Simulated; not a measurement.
## Run report: Hf4N4F, geometry relaxation (part 2 of 3)

Hf4N4F (slab, 9 atoms in the cell); DFT PBEsol, scalar-relativistic, plane waves, PAW, no spin polarisation; cutoff 420 eV, 9×9×1 k-mesh, Gaussian smearing of 0.1 eV. The structure derives from an entry of the Crystallography Open Database. The input holds or restrains some coordinates. It belongs to a series of runs on one base structure; here: F over the place (0/6, 1/6) of the surface cell, its height relaxed.

Geometry of the input (Å; fractional positions):
```
3.1831  0.0000  0.0000
0.0000  3.1831  0.0000
0.0000  0.0000  25.7523
Hf 0.5000  0.5000  0.3301
N  0.0000  0.0000  0.3301
Hf 0.0000  0.0000  0.4175
N  0.5000  0.5000  0.4175
Hf 0.5000  0.5000  0.5047
N  0.0000  0.0000  0.5058
Hf 0.0000  0.0000  0.5888
N  0.5000  0.5000  0.5950
F  0.5000  0.6667  0.6408
```

The program's output, continued:
```
SCF iter   1: F=—  HF=-64717.708003 eV  |F-HF|=—  |Δ(HF+E_count)|=         —  Δρ=2.09e-2  dr2=5.34e0  ethr=3.10e-3  p=-0.167 e·Å  D=-1.16e-1 V/Å  ΔV_dip=2.98 eV  dr2_dipole=2.61e0  V_vac-E_F(+/−)=6.04/3.07 eV  ⟨swp⟩=3.1  Hψ=4148  notcnv=0  defer=179
efield: sawtooth ramp at fractional position 0.9654 (handed on by an earlier solve), width 0.0400; the density the first Hamiltonian is built on has a dipole p = -0.167 e·Å; the dipole correction subtracts the counter field D = -1.16e-1 V/Å, which shifts the + side's vacuum level by +2.98 eV against the − side's; the planar-averaged density in the ramp window peaks in size at 1.9e-6 e/Å³
preconditioner: auto → LDOS  [metal: Δε(μ)=0.019 eV  Ē_g=17.412 eV  σ=0.100 eV  W_gap=0.11  n_scr=62 (ndim 8)  ℏωp=25.5 eV  f_vac=0.580  D(μ)=3.27/eV (n_scr^D=12)  β→1.0]
SCF iter   2: F=—  HF=-64717.504908 eV  |F-HF|=—  |Δ(HF+E_count)|=   2.03e-1  Δρ=2.93e-2  dr2=6.31e0  ethr=3.10e-3  p=-0.329 e·Å  D=-2.28e-1 V/Å  ΔV_dip=5.87 eV  dr2_dipole=3.00e0  V_vac-E_F(+/−)=8.49/2.62 eV  ⟨swp⟩=2.3  Hψ=2641  notcnv=0  defer=188
SCF iter   3: F=—  HF=-64717.346292 eV  |F-HF|=—  |Δ(HF+E_count)|=   1.59e-1  Δρ=4.52e-3  dr2=3.60e-1  ethr=3.10e-3  p=-0.254 e·Å  D=-1.76e-1 V/Å  ΔV_dip=4.54 eV  dr2_dipole=1.98e-1  V_vac-E_F(+/−)=7.46/2.92 eV  ⟨swp⟩=2.1  Hψ=2434  notcnv=0  defer=176
SCF iter   4: F=—  HF=-64717.331884 eV  |F-HF|=—  |Δ(HF+E_count)|=   1.44e-2  Δρ=2.79e-3  dr2=8.47e-2  ethr=2.75e-4  p=-0.270 e·Å  D=-1.87e-1 V/Å  ΔV_dip=4.82 eV  dr2_dipole=4.23e-2  V_vac-E_F(+/−)=7.71/2.89 eV  ⟨swp⟩=2.0  Hψ=3399  notcnv=0  defer=180
SCF iter   5: F=—  HF=-64717.328722 eV  |F-HF|=—  |Δ(HF+E_count)|=   3.16e-3  Δρ=9.80e-4  dr2=7.76e-3  ethr=6.46e-5  p=-0.277 e·Å  D=-1.92e-1 V/Å  ΔV_dip=4.95 eV  dr2_dipole=2.98e-3  V_vac-E_F(+/−)=7.82/2.87 eV  ⟨swp⟩=1.5  Hψ=1805  notcnv=0  defer=180
SCF iter   6: F=—  HF=-64717.328738 eV  |F-HF|=—  |Δ(HF+E_count)|=   1.67e-5  Δρ=2.15e-4  dr2=1.16e-4  ethr=7.63e-8  p=-0.280 e·Å  D=-1.94e-1 V/Å  ΔV_dip=5.00 eV  dr2_dipole=2.75e-5  V_vac-E_F(+/−)=7.86/2.86 eV  ⟨swp⟩=26.2  Hψ=32029  notcnv=0
SCF iter   7: F=—  HF=-64717.328797 eV  |F-HF|=—  |Δ(HF+E_count)|=   5.88e-5  Δρ=9.18e-5  dr2=1.96e-4  ethr=8.83e-8  p=-0.280 e·Å  D=-1.94e-1 V/Å  ΔV_dip=5.00 eV  dr2_dipole=1.16e-4  V_vac-E_F(+/−)=7.86/2.86 eV  ⟨swp⟩=2.2  Hψ=3358  notcnv=0
SCF iter   8: F=-64717.328797 eV  HF=-64717.328804 eV  |F-HF|=6.70e-6  |Δ(HF+E_count)|=   6.78e-6  Δρ=4.10e-5  dr2=6.83e-6  ethr=7.63e-8  p=-0.280 e·Å  D=-1.94e-1 V/Å  ΔV_dip=4.99 eV  dr2_dipole=2.94e-7  V_vac-E_F(+/−)=7.86/2.86 eV  ⟨swp⟩=19.1  Hψ=24727  notcnv=0
SCF 4 converged in 8 iterations: F = -64717.328797 eV  dr2 = 6.83e-6
relax step   4: F+E_penalty+E_count = -64717.32879703 eV  Δ(F+E_penalty+E_count) = -5.989e-1 eV  max|allowed force component| = 1.576e0 eV/Å  Δτ_max = 0.1950 Å  (8 SCF iters, dr2 threshold 1.00e-4 eV, accepted)
iter 1 solved again at ethr=1.26e-3 eV; its pass at ethr=3.10e-3 eV (dr2=1.65e0 eV) is discarded
SCF iter   1: F=—  HF=-64717.524004 eV  |F-HF|=—  |Δ(HF+E_count)|=         —  Δρ=1.16e-2  dr2=1.68e0  ethr=1.26e-3  p=-0.280 e·Å  D=-1.94e-1 V/Å  ΔV_dip=4.99 eV  dr2_dipole=8.78e-1  V_vac-E_F(+/−)=7.93/2.94 eV  ⟨swp⟩=1.0  Hψ=5298  notcnv=0  defer=178
efield: sawtooth ramp at fractional position 0.9654 (handed on by an earlier solve), width 0.0400; the density the first Hamiltonian is built on has a dipole p = -0.280 e·Å; the dipole correction subtracts the counter field D = -1.94e-1 V/Å, which shifts the + side's vacuum level by +4.99 eV against the − side's; the planar-averaged density in the ramp window peaks in size at 8.6e-7 e/Å³
preconditioner: auto → LDOS  [metal: Δε(μ)=0.025 eV  Ē_g=17.330 eV  σ=0.100 eV  W_gap=0.14  n_scr=62 (ndim 8)  ℏωp=25.5 eV  f_vac=0.576  D(μ)=3.62/eV (n_scr^D=12)  β→1.0]
SCF iter   2: F=—  HF=-64717.419123 eV  |F-HF|=—  |Δ(HF+E_count)|=   1.05e-1  Δρ=9.87e-3  dr2=5.46e-1  ethr=1.26e-3  p=-0.350 e·Å  D=-2.43e-1 V/Å  ΔV_dip=6.25 eV  dr2_dipole=2.31e-1  V_vac-E_F(+/−)=9.03/2.78 eV  ⟨swp⟩=3.0  Hψ=2450  notcnv=0  defer=178
SCF iter   3: F=—  HF=-64717.433047 eV  |F-HF|=—  |Δ(HF+E_count)|=   1.39e-2  Δρ=2.72e-3  dr2=6.69e-2  ethr=4.16e-4  p=-0.327 e·Å  D=-2.27e-1 V/Å  ΔV_dip=5.84 eV  dr2_dipole=3.28e-2  V_vac-E_F(+/−)=8.71/2.87 eV  ⟨swp⟩=2.6  Hψ=3265  notcnv=0  defer=177
SCF iter   4: F=—  HF=-64717.430483 eV  |F-HF|=—  |Δ(HF+E_count)|=   2.56e-3  Δρ=7.04e-4  dr2=4.16e-3  ethr=5.11e-5  p=-0.332 e·Å  D=-2.30e-1 V/Å  ΔV_dip=5.92 eV  dr2_dipole=1.77e-3  V_vac-E_F(+/−)=8.77/2.85 eV  ⟨swp⟩=1.8  Hψ=2300  notcnv=0  defer=177
SCF iter   5: F=—  HF=-64717.430827 eV  |F-HF|=—  |Δ(HF+E_count)|=   3.45e-4  Δρ=1.12e-4  dr2=1.00e-4  ethr=3.17e-6  p=-0.334 e·Å  D=-2.31e-1 V/Å  ΔV_dip=5.96 eV  dr2_dipole=4.67e-5  V_vac-E_F(+/−)=8.80/2.84 eV  ⟨swp⟩=2.3  Hψ=2606  notcnv=0  defer=177
SCF iter   6: F=—  HF=-64717.430994 eV  |F-HF|=—  |Δ(HF+E_count)|=   1.67e-4  Δρ=5.93e-5  dr2=1.55e-5  ethr=7.67e-8  p=-0.333 e·Å  D=-2.31e-1 V/Å  ΔV_dip=5.95 eV  dr2_dipole=5.11e-7  V_vac-E_F(+/−)=8.80/2.84 eV  ⟨swp⟩=2.6  Hψ=2846  notcnv=0  defer=177
SCF iter   7: F=-64717.431026 eV  HF=-64717.431020 eV  |F-HF|=6.57e-6  |Δ(HF+E_count)|=   2.58e-5  Δρ=2.52e-5  dr2=3.29e-6  ethr=1.18e-8  p=-0.334 e·Å  D=-2.31e-1 V/Å  ΔV_dip=5.96 eV  dr2_dipole=7.37e-8  V_vac-E_F(+/−)=8.80/2.84 eV  ⟨swp⟩=23.6  Hψ=27129  notcnv=0
SCF 5 converged in 7 iterations: F = -64717.431026 eV  dr2 = 3.29e-6
relax step   5: F+E_penalty+E_count = -64717.43102614 eV  Δ(F+E_penalty+E_count) = -1.022e-1 eV  max|allowed force component| = 1.566e-1 eV/Å  Δτ_max = 0.1243 Å  (7 SCF iters, dr2 threshold 1.00e-4 eV, accepted)
SCF iter   1: F=—  HF=-64717.433488 eV  |F-HF|=—  |Δ(HF+E_count)|=         —  Δρ=1.50e-3  dr2=2.68e-2  ethr=2.09e-4  p=-0.334 e·Å  D=-2.31e-1 V/Å  ΔV_dip=5.96 eV  dr2_dipole=1.45e-2  V_vac-E_F(+/−)=8.81/2.85 eV  ⟨swp⟩=1.0  Hψ=2475  notcnv=0
efield: sawtooth ramp at fractional position 0.9654 (handed on by an earlier solve), width 0.0400; the density the first Hamiltonian is built on has a dipole p = -0.334 e·Å; the dipole correction subtracts the counter field D = -2.31e-1 V/Å, which shifts the + side's vacuum level by +5.96 eV against the − side's; the planar-averaged density in the ramp window peaks in size at 2.3e-6 e/Å³
preconditioner: auto → LDOS  [metal: Δε(μ)=0.012 eV  Ē_g=17.304 eV  σ=0.100 eV  W_gap=0.07  n_scr=62 (ndim 8)  ℏωp=25.5 eV  f_vac=0.575  D(μ)=3.99/eV (n_scr^D=12)  β→1.0]
SCF iter   2: F=—  HF=-64717.430549 eV  |F-HF|=—  |Δ(HF+E_count)|=   2.94e-3  Δρ=5.63e-4  dr2=5.12e-4  ethr=2.05e-5  p=-0.340 e·Å  D=-2.36e-1 V/Å  ΔV_dip=6.07 eV  dr2_dipole=4.06e-6  V_vac-E_F(+/−)=8.91/2.84 eV  ⟨swp⟩=2.0  Hψ=2473  notcnv=0  defer=43
SCF iter   3: F=—  HF=-64717.432293 eV  |F-HF|=—  |Δ(HF+E_count)|=   1.74e-3  Δρ=2.20e-4  dr2=2.41e-4  ethr=3.91e-7  p=-0.339 e·Å  D=-2.35e-1 V/Å  ΔV_dip=6.05 eV  dr2_dipole=6.72e-5  V_vac-E_F(+/−)=8.90/2.84 eV  ⟨swp⟩=3.2  Hψ=4303  notcnv=0  defer=43
SCF iter   4: F=—  HF=-64717.432326 eV  |F-HF|=—  |Δ(HF+E_count)|=   3.26e-5  Δρ=6.99e-5  dr2=3.96e-5  ethr=1.84e-7  p=-0.339 e·Å  D=-2.35e-1 V/Å  ΔV_dip=6.06 eV  dr2_dipole=1.59e-5  V_vac-E_F(+/−)=8.90/2.84 eV  ⟨swp⟩=2.0  Hψ=2934  notcnv=0  defer=42
SCF iter   5: F=—  HF=-64717.432326 eV  |F-HF|=—  |Δ(HF+E_count)|=   5.36e-7  Δρ=2.98e-5  dr2=3.89e-6  ethr=3.02e-8  p=-0.339 e·Å  D=-2.35e-1 V/Å  ΔV_dip=6.06 eV  dr2_dipole=8.53e-8  V_vac-E_F(+/−)=8.90/2.84 eV  ⟨swp⟩=2.0  Hψ=3014  notcnv=0  defer=42
SCF iter   6: F=-64717.432337 eV  HF=-64717.432336 eV  |F-HF|=9.24e-7  |Δ(HF+E_count)|=   9.99e-6  Δρ=9.42e-6  dr2=6.40e-7  ethr=1.17e-9  p=-0.339 e·Å  D=-2.35e-1 V/Å  ΔV_dip=6.06 eV  dr2_dipole=1.83e-8  V_vac-E_F(+/−)=8.90/2.84 eV  ⟨swp⟩=20.7  Hψ=25019  notcnv=0
SCF 6 converged in 6 iterations: F = -64717.432337 eV  dr2 = 6.40e-7
  Residual-converged pass: ⟨swp⟩=1.0  Hψ=2076  notcnv=0  max |occ|·‖R‖ = 7.0e-9 eV (tolerance 1.0e-8 eV)  dr2=6.40e-7  dr2_onsite=2.96e-8  max |Δocc| = 2.5e-11
relax step   6: F+E_penalty+E_count = -64717.43233718 eV  Δ(F+E_penalty+E_count) = -1.311e-3 eV  max|allowed force component| = 1.095e-2 eV/Å  Δτ_max = 0.0159 Å  (6 SCF iters, dr2 threshold 1.53e-6 eV, accepted)
iter 1 solved again at ethr=4.85e-10 eV; its pass at ethr=3.10e-3 eV (dr2=6.36e-7 eV) is discarded
SCF iter   1: F=—  HF=-64717.432370 eV  |F-HF|=—  |Δ(HF+E_count)|=         —  Δρ=9.50e-6  dr2=6.35e-7  ethr=4.85e-10  p=-0.339 e·Å  D=-2.35e-1 V/Å  ΔV_dip=6.06 eV  dr2_dipole=1.76e-8  V_vac-E_F(+/−)=8.90/2.84 eV  ⟨swp⟩=1.0  Hψ=4750  notcnv=0
efield: sawtooth ramp at fractional position 0.9654 (handed on by an earlier solve), width 0.0400; the density the first Hamiltonian is built on has a dipole p = -0.339 e·Å; the dipole correction subtracts the counter field D = -2.35e-1 V/Å, which shifts the + side's vacuum level by +6.06 eV against the − side's; the planar-averaged density in the ramp window peaks in size at 1.7e-6 e/Å³
preconditioner: auto → LDOS  [metal: Δε(μ)=0.021 eV  Ē_g=17.302 eV  σ=0.100 eV  W_gap=0.12  n_scr=62 (ndim 8)  ℏωp=25.5 eV  f_vac=0.575  D(μ)=4.05/eV (n_scr^D=12)  β→1.0]
SCF iter   2: F=—  HF=-64717.432337 eV  |F-HF|=—  |Δ(HF+E_count)|=   3.25e-5  Δρ=5.28e-6  dr2=1.84e-7  ethr=4.85e-10  p=-0.339 e·Å  D=-2.35e-1 V/Å  ΔV_dip=6.06 eV  dr2_dipole=4.31e-8  V_vac-E_F(+/−)=8.90/2.84 eV  ⟨swp⟩=2.0  Hψ=3360  notcnv=0
SCF iter   3: F=-64717.432338 eV  HF=-64717.432337 eV  |F-HF|=2.41e-7  |Δ(HF+E_count)|=   3.54e-7  Δρ=3.41e-6  dr2=5.12e-8  ethr=7.63e-11  p=-0.339 e·Å  D=-2.35e-1 V/Å  ΔV_dip=6.06 eV  dr2_dipole=6.86e-10  V_vac-E_F(+/−)=8.90/2.84 eV  ⟨swp⟩=16.3  Hψ=20740  notcnv=0
SCF 7 converged in 3 iterations: F = -64717.432338 eV  dr2 = 5.12e-8
relax step   7: F+E_penalty+E_count = -64717.43233768 eV  Δ(F+E_penalty+E_count) = -5.039e-7 eV  max|allowed force component| = 1.058e-2 eV/Å  Δτ_max = 0.0000 Å  (3 SCF iters, accepted)
```

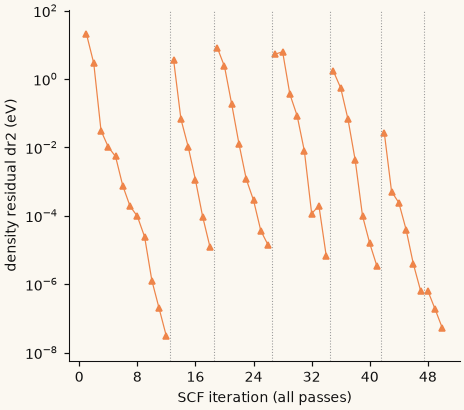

**Figure 1.** Convergence of the self-consistent field: density residual dr2 against the SCF iteration. The dotted lines part the SCF passes of the relaxation: geometry steps, rejected trials and re-solves on a re-selected basis. The 7 passes take 3 to 12 iterations each, 50 in all.

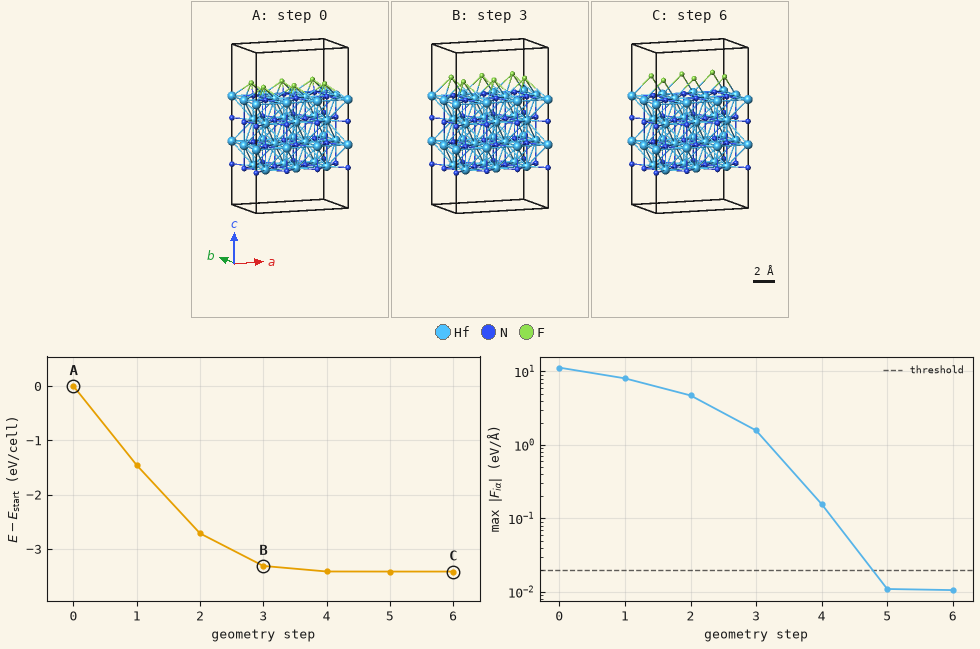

**Figure 2.** Frames of the restrained relaxation (ball-and-stick view of the 3 × 2 repeat of the cell, with the vacuum cut short, seen slightly off an axis) above the curves, on which the letters mark them (the first geometry is step 0 here and step 1 in the log).

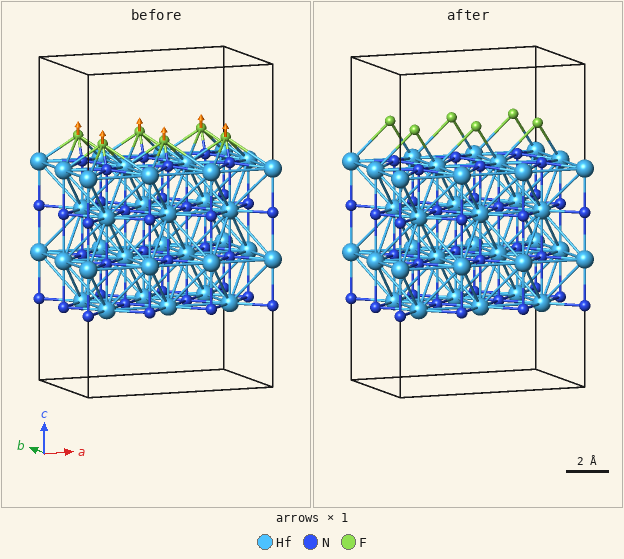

**Figure 3.** Before (left) and after (right) the restrained relaxation, at one scale (ball-and-stick view of the 3 × 2 repeat of the cell, with the vacuum cut short, seen slightly off an axis). The orange arrows give the displacements, at true length. After 6 geometry steps the energy has fallen by 3.414 eV per cell of the calculation. Largest force component left free by the constraints: 11 eV/Å at the start, 0.011 eV/Å at the end. The largest move is that of F9, 0.68 Å. Hf and N stay in place. The cell stays as it was. Among the contacts that change: N8–F9 1.294 → 1.938 Å, Hf7–F9 2.336 → 2.785 Å. Near contacts open: N8–F9 (1.29 → 1.94 Å). Among the angles that change: Hf7–F9–Hf7 85.9° → 69.7°. (Atoms are counted from 1 in the order of the input.)

```
WARN: The output density's exchange-correlation potential varies sharply where the density is thin. Do not read a vacuum level from v_tot or v_xc, or from such a field of the output density. On a cell that repeats whose density bears no net charge and no dipole along the vacuum's axis use v_es (v_loc + v_h of the components); under efield.dipole_correction with no amplitude use v_es + v_field, which holds any external_charges[].barrier, or the levels of the report's work_function block, which leave it out; under a non-zero efield.amplitude the vacuum is tilted and has no level; on a cell that repeats and bears such a dipole with no correction it is tilted too, and efield.dipole_correction with no amplitude gives each side of its ramp a level where efield: is served; in a cell that repeats whose density bears a net charge (total_charge, or a fill off its count) it is curved and has none; of a slab under crystal.periodic whose density bears no net charge use v_es, which has a level on each side, short of where the two are joined; of another it falls or rises all the way out and has none; of a slab beside external_charges read slab_vacuum_level instead, which it has where they leave it neutral. The grid or the basis barely resolves most such structure, and the values can differ between equally converged runs; as a rule a tighter scf.convergence.dr2_threshold does not remove it. Where the density itself ripples (under the LDA too) a higher basis.ecutwfc lessens it. The files hold the spikes' plane waves up to the density's cutoff. Files: v_tot_of_output_density and the like, and their columns of v_z.tsv (output.write_potential); v_xc_of_output_density and the like, and their columns of v_comp_z.tsv (output.write_potential_components). Measured: with its Gaussian average of σ = 0.25 Å subtracted twice, the exchange-correlation potential is over 0.1 eV at 29 of the grid points where the equally averaged density (valence and model cores) is under 1e-3 e/Å³, and 0.206 eV at the most among them, at an averaged density of 8.3e-4 e/Å³. The input density's (outcome.potential() and, of a run that writes arrays, v_tot and v_xc) is over 0.1 eV, so measured, at 2760 points of its own thin density, 0.407 eV at the most. See output.write_potential in the manual, Limitations
SCF converged after 3 iterations
Free energy (F): -64717.432338 eV
Harris-Foulkes:  -64717.432337 eV  (|F-HF|=2.41e-7)
Internal energy: -64717.412078 eV  (E = F + TS)
E sigma→0 (E₀):  -64717.422208 eV
Entropy (-TS):   -0.020260 eV (-2.251 meV/atom)
Fermi energy:    4.817060 eV
Dipole field:    D = -0.235364 V/Å  (p = -0.339382 e·Å, saw-weighted, corrected)
Work function:   Φ+ = 8.9040 eV   Φ− = 2.8428 eV
Levels:          The Fermi level and band energies are counted from a zero that moves with the ramp; work functions are not
--- Per-component energies (eV) ---
  E_band       = -1627.264563
  E_kinetic    = 2418.954895
  E_local      = -283540.621463  (includes V_loc(G=0)·N_el)
  E_nonlocal   = -4696.998748
  E_hartree    = 140064.747938
  E_xc         = -1508.352754
  E_vxc        = -1470.985716  (∫ρ·V_xc dr)
  E_paw        = -27908.827663  (= ΣΔE_a)
  E_vpaw       = 5543.710602  (= ΣTr[D̂ρ^β])
  E_aug_tail   = 0.002362  (compensation charges beyond the density's cutoff)
  E_efield     = 0.039939  (sawtooth field / dipole correction)
  E_vefield    = -10.906240  (∫n·V_field dr)
  E_ewald      = 110448.484210
  E_core_change = 5.159204  (= ΣΔE_core)
  E_smearing   = -0.020260  (= −TS)
  E_closure    = -0.000000  (closes the sum)
  Σ components = -64717.432338   (vs F -64717.432338, Δ=0.00e0)
```

Timing: the PBEsol relaxation behind this (9 atoms in its input) took 4.3 min (wall time) on 2 threads of Arm Neoverse V2, with a peak memory of 0.77 GiB. Launch command: `dft run input.yaml --threads 2 --pin off --max-ram 5120MiB --backend cpu --events-out ev --progress --plain --runs-dir out`. The host was shared, and the program was a development build.
